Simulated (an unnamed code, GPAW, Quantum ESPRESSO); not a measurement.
**Bands by layer and vacuum level of the (111) face of bcc Li (12-atom slab)**

Wanted: the bands by layer, the work function or ionisation potential, and valence spectra of the (111) face of bcc Li (12-atom slab).

Method: DFT, PBE, plane-wave PAW, default files, scalar-relativistic, in the first sound run; inputs show where later runs differ, in the unnamed code, Quantum ESPRESSO 7.5 and GPAW 26.7.0.

**1. The structure**

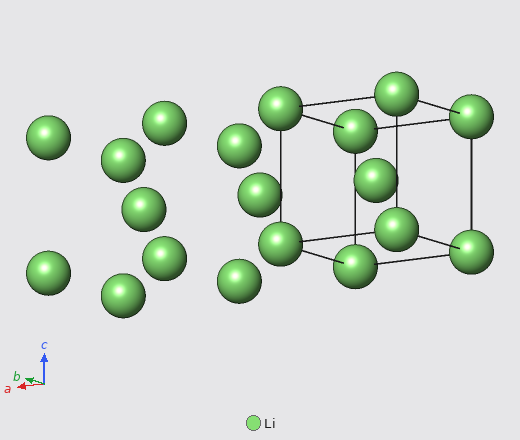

Start, viewed from a free direction; lithium green. 3×1×1 cells are drawn. This picture shows the conventional cell, with its axes. Some periodic images of atoms are drawn too.

Coordinates:

```cif
data_structure
_symmetry_space_group_name_H-M 'P 1'
_symmetry_Int_Tables_number 1
_cell_length_a 3.0391
_cell_length_b 3.0391
_cell_length_c 3.0391
_cell_angle_alpha 109.471
_cell_angle_beta 109.471
_cell_angle_gamma 109.471
_cell_volume 21.61
loop_
_atom_site_label
_atom_site_type_symbol
_atom_site_fract_x
_atom_site_fract_y
_atom_site_fract_z
_atom_site_occupancy
Li1 Li 0.00000 0.00000 0.00000 1
```

**2. The crystal that the slab is cut from**

The crystal itself, as given and without relaxation, is the reference for what the surface changes.

input.yaml reads:

```yaml
crystal:
  lattice:
    - [-1.75465, 1.75465, 1.75465]
    - [1.75465, -1.75465, 1.75465]
    - [1.75465, 1.75465, -1.75465]
  atoms:
    - { symbol: Li, position: [0.0, 0.0, 0.0] }
kpoints:
  mp_grid: { grid: [16, 16, 16] }
scf:
  occupations: { method: fermi_dirac, width: 0.05 }
  n_extra_bands: 12
hamiltonian:
  xc: pbe
  pseudopotentials: { kind: paw }
output:
  forces: true
  stress: true
  efg: { contact_densities: true }
  dos:
    projected: true
    de: 0.05
    e_range: [-30, 12]
    nscf_kmesh: { grid: [22, 22, 22] }
```

Command:

```bash
dft run input.yaml --threads 4 --pin off --max-ram 12288MiB --backend cpu --events-out ev --progress --plain --runs-dir out
```

Numbers of over 12 decimals in the logs are rounded to 6 here.

Log:

```text
scf.n_extra_bands = 12 over 2 filled bands (N_el = 3.0): the run solves 14 bands
Engine: dft, x86_64-unknown-linux-gnu
Pseudopotentials: kind: paw
Pseudopotential: Li, paw, valence charge 3, recommended cutoff 420 eV (normal), Li.paw
Functional definition: PBE
  parameter kappa = 0.804
  parameter beta = 0.066725
  exchange = pbe_x(kappa = kappa, mu = beta*pi^2/3)
  correlation = pbe_c(beta = beta)
Crystal: 1 atoms, lattice volume = 21.609 Å³
Basis set: ecut = 420 eV, 429 PW (Γ), exchange–correlation on 48×48×48 points (8 copies of the dense FFT grid, shifted against one another)
Bands: 14, of which v1, the nominal top of the filled ones, is band 2 counted from 1 (1 counted from 0)
Symmetry: 48 space group operations
Space group: Im-3m (ITA 229), of the structure as read, at distance tolerance 2.8e-5 Å
k-points: 145 of 4096
Non-local potential: Li, projectors of the file, l = 0: 3, l = 1: 2, l = 2: 1
PAW form: soft (Blöchl's): semilocal exchange-correlation on the pseudo side does not see the compensation charge
PAW one-centre angular grid: Li, 110 points (default); XC on 64 Gauss nodes
Initial density: superposition of atomic densities (neutral atoms: chi_scale 0, normalization atom), corrected by the library's trained network
Initial wavefunctions: pseudopotential atomic-orbital guess
Functional: x = pbe(κ = 0.804, μ = 0.219515), c = pbe(β = 0.066725)
SCF iter   1: F=—  HF=-204.685345 eV  |F-HF|=—  |Δ(HF+E_count)|=         —  Δρ=1.71e-4  dr2=4.82e-6  ethr=1.77e-3  ⟨swp⟩=4.5  Hψ=10037  notcnv=0  defer=444
preconditioner: auto → none  [metal: Δε(μ)=0.037 eV  Ē_g=21.177 eV  σ=0.050 eV  W_gap=0.18  n_scr=0 (ndim 8)  ℏωp=8.0 eV  f_vac=0.000  D(μ)=0.55/eV (n_scr^D=0)]
SCF iter   2: F=—  HF=-204.685349 eV  |F-HF|=—  |Δ(HF+E_count)|=   4.29e-6  Δρ=8.89e-5  dr2=1.30e-6  ethr=1.61e-7  ⟨swp⟩=1.8  Hψ=3334  notcnv=0  defer=665
iter 3 did not close the SCF: its close was put off for the readings that it lacked (scf_convergence_deferred on its scf_iter line)
SCF iter   3: F=-204.685351 eV  HF=-204.685351 eV  |F-HF|=7.19e-9  |Δ(HF+E_count)|=   1.95e-6  Δρ=6.16e-6  dr2=4.37e-9  ethr=4.33e-8  ⟨swp⟩=2.0  Hψ=1323  notcnv=0  defer=665
iter 4 did not close the SCF: its close was put off for the readings that it lacked (scf_convergence_deferred on its scf_iter line)
SCF iter   4: F=-204.685351 eV  HF=-204.685351 eV  |F-HF|=3.52e-10  |Δ(HF+E_count)|=   5.79e-9  Δρ=1.49e-6  dr2=3.38e-10  ethr=1.46e-10  ⟨swp⟩=2.0  Hψ=1394  notcnv=0  defer=665
iter 5 did not close the SCF: its close was put off for the readings that it lacked (scf_convergence_deferred on its scf_iter line)
SCF iter   5: F=-204.685351 eV  HF=-204.685351 eV  |F-HF|=5.09e-12  |Δ(HF+E_count)|=  2.56e-10  Δρ=2.13e-7  dr2=6.55e-12  ethr=1.13e-11  ⟨swp⟩=2.4  Hψ=1376  notcnv=0  defer=665
SCF iter   6: F=-204.685351 eV  HF=-204.685351 eV  |F-HF|=2.84e-14  |Δ(HF+E_count)|=  3.10e-12  Δρ=1.28e-8  dr2=2.02e-14  ethr=1.00e-12  ⟨swp⟩=5.1  Hψ=8810  notcnv=0
SCF 1 converged in 6 iterations: F = -204.685351 eV  dr2 = 2.02e-14
  greatest PAW one-centre occupation: 1.000 electrons in one spin orbital (limit 2), on the Li atom at site 0 (counted from 0), in its partial waves of l = 0
NSCF: frozen V_eff on 328 k-points
SCF converged after 6 iterations
Free energy (F): -204.685351 eV
Harris-Foulkes:  -204.685351 eV  (|F-HF|=2.84e-14)
Internal energy: -204.681052 eV  (E = F + TS)
E sigma→0 (E₀):  -204.683202 eV
Entropy (-TS):   -0.004299 eV (-4.299 meV/atom)
Fermi energy:    0.813785 eV
--- Per-component energies (eV) ---
  E_band       = -92.106247
  E_kinetic    = 20.986787
  E_local      = -134.098705  (includes V_loc(G=0)·N_el)
  E_nonlocal   = -33.271349
  E_hartree    = 39.869055
  E_xc         = -9.966159
  E_vxc        = -12.825539  (∫ρ·V_xc dr)
  E_paw        = -21.003096  (= ΣΔE_a)
  E_vpaw       = -12.635561  (= ΣTr[D̂ρ^β])
  E_aug_tail   = 0.000010  (compensation charges beyond the density's cutoff)
  E_ewald      = -67.197595
  E_smearing   = -0.004299  (= −TS)
  E_closure    = 0.000000  (closes the sum)
  Σ components = -204.685351   (vs F -204.685351, Δ=0.00e0)
--- Forces (eV/Å), atoms counted from 1 ---
  atom   1  Li     0.00000000     0.00000000     0.00000000
  max |Σ_I F_I| component: 1.05e-32 eV/Å
--- Stress (GPa, compression-positive) ---
       -0.801731       0.000000      -0.000000
       -0.000000      -0.801731       0.000000
        0.000000       0.000000      -0.801731
  P = ⅓ Tr σ = -0.8017 GPa (-8.017 kbar)
--- PAW observables at the nuclei: V_zz in 10²¹ V/m², potentials from the cell's mean, atoms counted from 1 ---
  atom   1  Li V_zz =    -0.000000   η = 0.0000   by run symmetry: forbidden
            electrostatic potential = -161.073874 V   contact ρ = 94.723472 e/Å³
--- Band table (eV; the first three rows and the last of 145) ---
  k-point 0: bands = [-45.8010, -2.6642, 14.7741, 14.7741, 14.7741, 19.4125, ... 8 higher]
  k-point 1: bands = [-45.8004, -2.5918, 14.2973, 14.4185, 14.6528, 18.3081, ... 8 higher]
  k-point 2: bands = [-45.7988, -2.3746, 12.9069, 13.6564, 14.3081, 17.3094, ... 8 higher]
  k-point 144: bands = [-45.7756, 6.1205, 6.1205, 6.1205, 8.3209, 8.3209, ... 8 higher]
```

The job ended after 6.5 s (4 threads of AMD EPYC 9R14 (Zen 4), shared host; peak memory 0.44 GiB).

In the SCF lines HF is the Harris–Foulkes energy and dr2 the Hartree energy of the density residual, in eV; the loop may stop once dr2 is under the threshold and the program's other checks hold. Hψ counts applications of the Hamiltonian.

This step gave:

* free energy: -204.6854 eV
* energy at zero smearing: -204.6832 eV
* smearing term TS: 0.004299 eV
* Fermi energy: 0.8138 eV
* symmetry operations: 48
* pressure: -0.8017 GPa
* zero of energy: Fermi level
* share of occupied states in no projected shell: 0.0879 of the occupied states in the window
* DOS at the Fermi level: 0.4841 states/eV/cell

Recipe: projected DOS times atomic cross section and asymmetry factor (unpolarised light, 90° from the beam), occupied states only, Fermi edge at 300 K, a Lorentzian width of 0.05 eV growing by 0.05 eV per eV of binding energy, and a resolution of 0.15 eV. Curves are cut 10 eV under the photon energy, above any shell that the free atom's threshold puts out of reach, or at the lower edge of the window: 5 eV at 21.2 eV, 5 eV at 150 eV, 5 eV at 1486.7 eV and 5 eV at 8047.8 eV. Matrix elements of the solid and inelastic losses aren't modelled, nor non-dipole terms, which matter above 3 keV.

Share of each shell in the spectrum's area (%), by photon energy:

| shell | 21.2 eV | 150 eV | 1486.7 eV | 8047.8 eV |
| --- | --- | --- | --- | --- |
| Li 2s | 98.6 | 99.8 | 100.0 | 100.0 |

At the Fermi level the DOS is 0.48 states/eV a cell.

**3. Relaxation**

System of this step: Li. The cell holds 12 atoms: 12 Li. Its edges and angles: a = 4.963 Å, b = 4.963 Å, c = 24.144 Å, α = 90.0°, β = 90.0°, γ = 60.0°. It derives from Li. How the cell was made: stoichiometric; both faces alike. Regions: L1, 1 atom (1 Li); L2, 1 atom (1 Li); L3, 1 atom (1 Li); mid, 4 atoms (4 Li); rest, 5 atoms (5 Li). Vacuum lies along c.

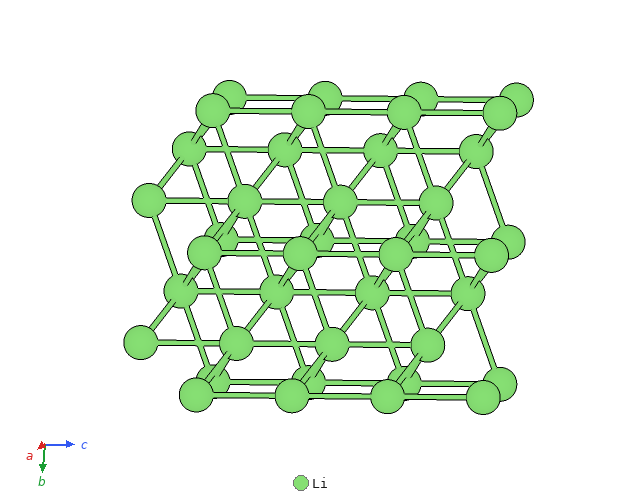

The cell of this step (lithium green). 1×2×1 cells are drawn. Some periodic images of atoms are drawn too.

Levels and vacuum steps follow bond lengths, so the atoms are relaxed first. 4 atoms are held to stand for the bulk.

input.yaml reads:

```yaml
crystal:
  lattice:
    - [4.9628996544, 0.0, 0.0]
    - [2.4814498272, 4.2979971772, 0.0]
    - [0.0, 0.0, 24.1435241482]
  atoms:
    - { symbol: Li, position: [0.0, 0.0, 0.730776669] }
    - { symbol: Li, position: [0.333333333, 0.333333333, 0.688817274] }
    - { symbol: Li, position: [0.666666667, 0.666666667, 0.64685788] }
    - { symbol: Li, position: [0.0, 0.0, 0.604898486] }
    - { symbol: Li, position: [0.333333333, 0.333333333, 0.562939091] }
    - { symbol: Li, position: [0.666666667, 0.666666667, 0.520979697] }
    - { symbol: Li, position: [0.0, 0.0, 0.479020303] }
    - { symbol: Li, position: [0.333333333, 0.333333333, 0.437060909] }
    - { symbol: Li, position: [0.666666667, 0.666666667, 0.395101514] }
    - { symbol: Li, position: [0.0, 0.0, 0.35314212] }
    - { symbol: Li, position: [0.333333333, 0.333333333, 0.311182726] }
    - { symbol: Li, position: [0.666666667, 0.666666667, 0.269223331] }
kpoints:
  mp_grid: { grid: [6, 6, 1] }
scf:
  occupations: { method: fermi_dirac, width: 0.05 }
  n_extra_bands: 11
hamiltonian:
  xc: pbe
  pseudopotentials: { kind: paw }
output:
  forces: true
  write_potential: true
  volumetric_format: []
relax:
  f_tol: 0.03
  max_steps: 45
  constraints: [{ sites: [4, 5, 6, 7] }]
```

Log:

```text
[...]
Crystal: 12 atoms, lattice volume = 514.994 Å³
Basis set: ecut = 420 eV, 10083 PW (Γ), exchange–correlation on 72×72×324 points (8 copies of the dense FFT grid, shifted against one another)
Bands: 29, of which v1, the nominal top of the filled ones, is band 18 counted from 1 (17 counted from 0)
Symmetry: 12 space group operations
[...]
k-points: 7 of 36
[...]
SCF iter   1: F=—  HF=-2454.730229 eV  |F-HF|=—  |Δ(HF+E_count)|=         —  Δρ=7.72e-4  dr2=6.26e-2  ethr=1.77e-3  ⟨swp⟩=11.4  Hψ=1323  notcnv=0  defer=1
[...]
SCF iter   6: F=-2454.727079 eV  HF=-2454.727079 eV  |F-HF|=6.57e-9  |Δ(HF+E_count)|=   1.42e-7  Δρ=1.44e-6  dr2=3.73e-8  ethr=2.15e-9  ⟨swp⟩=7.1  Hψ=977  notcnv=0
SCF 1 converged in 6 iterations: F = -2454.727079 eV  dr2 = 3.73e-8
[...]
relax step   1: F+E_penalty+E_count = -2454.72707899 eV  Δ(F+E_penalty+E_count) = +0.000e0 eV  max|allowed force component| = 1.796e-1 eV/Å  Δτ_max = 0.0000 Å  (6 SCF iters, dr2 threshold 2.25e-5 eV, accepted)
[...]
iter 1 solved again at ethr=3.28e-4 eV; its pass at ethr=3.10e-3 eV (dr2=1.18e-1 eV) is discarded
[...]
SCF iter   5: F=-2454.774481 eV  HF=-2454.774480 eV  |F-HF|=1.57e-7  |Δ(HF+E_count)|=   7.73e-6  Δρ=6.99e-6  dr2=5.21e-7  ethr=5.60e-9  ⟨swp⟩=10.0  Hψ=1087  notcnv=0
SCF 2 converged in 5 iterations: F = -2454.774481 eV  dr2 = 5.21e-7
relax step   2: F+E_penalty+E_count = -2454.77448059 eV  Δ(F+E_penalty+E_count) = -4.740e-2 eV  max|allowed force component| = 2.876e-2 eV/Å  Δτ_max = 0.1948 Å  (5 SCF iters, dr2 threshold 2.02e-6 eV, accepted)
[...]
SCF iter   3: F=-2454.774481 eV  HF=-2454.774481 eV  |F-HF|=1.52e-8  |Δ(HF+E_count)|=   9.37e-8  Δρ=9.84e-7  dr2=1.54e-8  ethr=2.78e-10  ⟨swp⟩=8.1  Hψ=874  notcnv=0
SCF 3 converged in 3 iterations: F = -2454.774481 eV  dr2 = 1.54e-8
relax step   3: F+E_penalty+E_count = -2454.77448067 eV  Δ(F+E_penalty+E_count) = -8.113e-8 eV  max|allowed force component| = 2.876e-2 eV/Å  Δτ_max = 0.0000 Å  (3 SCF iters, accepted)
SCF iter   1: F=—  HF=-2454.777109 eV  |F-HF|=—  |Δ(HF+E_count)|=         —  Δρ=3.47e-4  dr2=1.61e-2  ethr=1.09e-4  ⟨swp⟩=2.4  Hψ=427  notcnv=0  defer=13
[...]
SCF iter   5: F=-2454.775904 eV  HF=-2454.775904 eV  |F-HF|=7.76e-8  |Δ(HF+E_count)|=   2.32e-7  Δρ=2.04e-6  dr2=8.04e-8  ethr=2.78e-10  ⟨swp⟩=8.6  Hψ=912  notcnv=0
SCF 4 converged in 5 iterations: F = -2454.775904 eV  dr2 = 8.04e-8
relax step   4: F+E_penalty+E_count = -2454.77590404 eV  Δ(F+E_penalty+E_count) = -1.423e-3 eV  max|allowed force component| = 3.017e-3 eV/Å  Δτ_max = 0.0379 Å  (5 SCF iters, accepted)
NSCF: frozen V_eff on 7 k-points
the band table was solved once a step of the walk had ended and its energy, with any forces and stress, was formed, with the checks that follow a solve (1387 applications of the Hamiltonian). They found nothing against the state; the energy, forces and stress were not computed again (output.eigenvalues in the input reference)
WARN: The output density's exchange-correlation potential varies sharply where the density is thin. Do not read a vacuum level from v_tot or v_xc, or from such a field of the output density. On a cell that repeats whose density bears no net charge and no dipole along the vacuum's axis use v_es (v_loc + v_h of the components); under efield.dipole_correction with no amplitude use v_es + v_field, which holds any externa [...]
SCF converged after 5 iterations
Free energy (F): -2454.775904 eV
[...]
Internal energy: -2454.718631 eV  (E = F + TS)
E sigma→0 (E₀):  -2454.747267 eV
Entropy (-TS):   -0.057273 eV (-4.773 meV/atom)
Fermi energy:    -0.941321 eV
[...]
--- Forces (eV/Å), atoms counted from 1 ---
  atom   1  Li     0.00000000    -0.00000000    -0.00047900
  atom   2  Li    -0.00000000    -0.00000000     0.00136567
  atom   3  Li    -0.00000000    -0.00000000     0.00128556
  atom   4  Li    -0.00000000    -0.00000000    -0.00301668
  atom   5  Li     0.00000000    -0.00000000    -0.12396854
  atom   6  Li     0.00000000     0.00000000     0.04126150
  atom   7  Li     0.00000000    -0.00000000    -0.04126150
  atom   8  Li     0.00000000     0.00000000     0.12396854
  atom   9  Li     0.00000000     0.00000000     0.00301668
  atom  10  Li    -0.00000000     0.00000000    -0.00128556
  atom  11  Li    -0.00000000     0.00000000    -0.00136567
  atom  12  Li     0.00000000     0.00000000     0.00047900
  max |Σ_I F_I| component: 2.33e-17 eV/Å
--- Band table (eV; the first three rows and the last of 7) ---
  k-point 0: bands = [... 14 lower, -3.1398, -2.2038, -1.2295, -0.1406, 0.8368, 1.3947, 1.3947, 1.4991, ... 7 higher]
  k-point 1: bands = [... 14 lower, -2.9670, -2.0261, -1.0577, -0.0958, 0.0079, 0.3090, 0.3472, 0.7964, ... 7 higher]
  k-point 2: bands = [... 14 lower, -2.4504, -1.5701, -1.4923, -1.1635, -0.6289, -0.3696, -0.3171, 0.1373, ... 7 higher]
  k-point 6: bands = [... 14 lower, -2.2604, -1.8689, -1.8689, -1.8560, -1.0908, -1.0908, -1.0509, -0.2338, ... 7 higher]
--- Relaxed structure (4 steps of the walk, 4 accepted, 0 SCFs on fresh bases) ---
  F+E_penalty+E_count = -2454.77590404 eV   max|allowed force component| = 3.017e-3 eV/Å
  atoms:
    - { symbol: Li, position: [3.714989170615825e-19, -7.429978341231647e-19, 0.727203] }
    - { symbol: Li, position: [0.333333, 0.333333, 0.680703] }
    - { symbol: Li, position: [0.666667, 0.666667, 0.649967] }
    - { symbol: Li, position: [0, 1.202896342903356e-19, 0.605477] }
    - { symbol: Li, position: [0.333333, 0.333333, 0.562939091] }
    - { symbol: Li, position: [0.666667, 0.666667, 0.520979697] }
    - { symbol: Li, position: [0.0, 0.0, 0.479020303] }
    - { symbol: Li, position: [0.333333, 0.333333, 0.437061] }
    - { symbol: Li, position: [0.666667, 0.666667, 0.394523] }
    - { symbol: Li, position: [3.2315959748822076e-19, -6.463191949764424e-19, 0.350033] }
    - { symbol: Li, position: [0.333333, 0.333333, 0.319297] }
    - { symbol: Li, position: [0.666667, 0.666667, 0.272797] }
```

Run time: 3.9 s. Hardware: 4 threads; peak memory 0.95 GiB; 14 s of CPU time.

Relaxation path:

| step | energy less that of the first step (eV) | largest force component (eV/Å) |
| --- | --- | --- |
| 1 | 0.0000 | 0.1796 |
| 2 | -0.0474 | 0.0288 |
| 3 | -0.0474 | 0.0288 |
| 4 | -0.0488 | 0.0030 |

The run keeps the 12 symmetry operations that it works with, so distortions that break them were not tested.

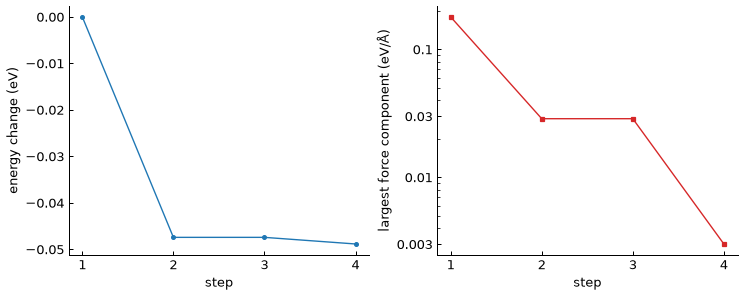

Energy and largest force along the relaxation.

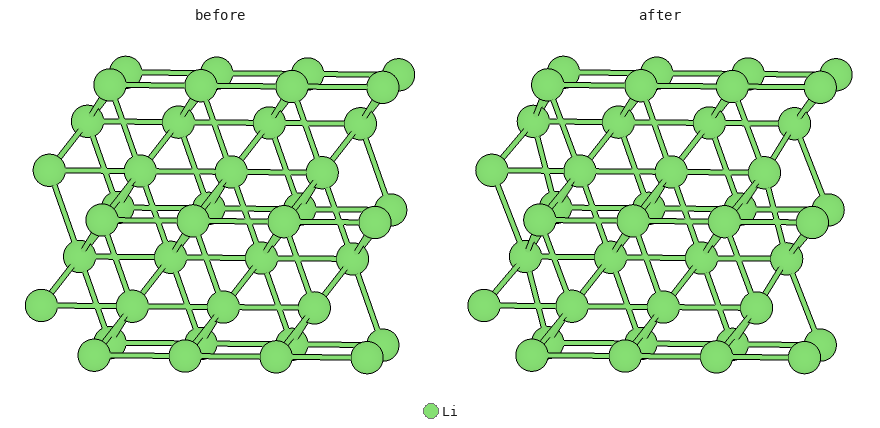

The structure before and after the relaxation, drawn at the same scale.

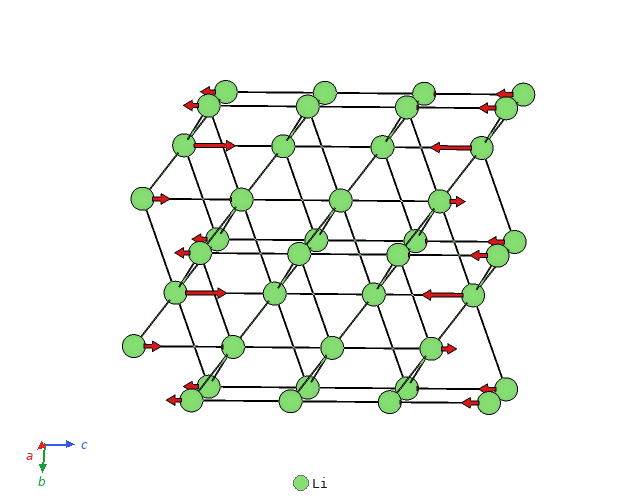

Displacements in the relaxation, exaggerated; the longest in the cell stands for 0.20 Å. 1×2×1 cells are drawn. Some periodic images of atoms are drawn too.

The atoms that moved most (Å):

| atom | dx | dy | dz | length |
| --- | --- | --- | --- | --- |
| Li2 | 0.000 | 0.000 | -0.196 | 0.196 |
| Li11 | 0.000 | 0.000 | 0.196 | 0.196 |
| Li12 | 0.000 | 0.000 | 0.086 | 0.086 |
| Li1 | 0.000 | 0.000 | -0.086 | 0.086 |
| Li3 | 0.000 | 0.000 | 0.075 | 0.075 |
| Li10 | 0.000 | 0.000 | -0.075 | 0.075 |
| Li4 | 0.000 | 0.000 | 0.014 | 0.014 |
| Li9 | 0.000 | 0.000 | -0.014 | 0.014 |

This step gave:

* free energy: -2454.7759 eV
* energy at zero smearing: -2454.7473 eV
* smearing term TS: 0.05727 eV
* Fermi energy: -0.9413 eV
* symmetry operations: 12
* work function, upper face: 2.929 eV
* work function, lower face: 2.929 eV

The relaxation ends 4.1 meV an atom lower, with a largest force component of 0.0030 eV/Å on the free atoms.

[end of part 1 of 6]

[Logs are printed without paths, hosts, clocks, repeated set-up lines and the standing remarks that a program may print on its own settings, such as how far it seeks lower states.]

[Hosts, paths, dates, database ids (printed as entryN), source tags and the programs' standing remarks are cut or masked in the printed files.]

[Maps of the electrostatic potential energy from the unnamed code leave out the sawtooth potential of an applied field or a dipole correction, so their vacuum need not be flat; work functions include it.]
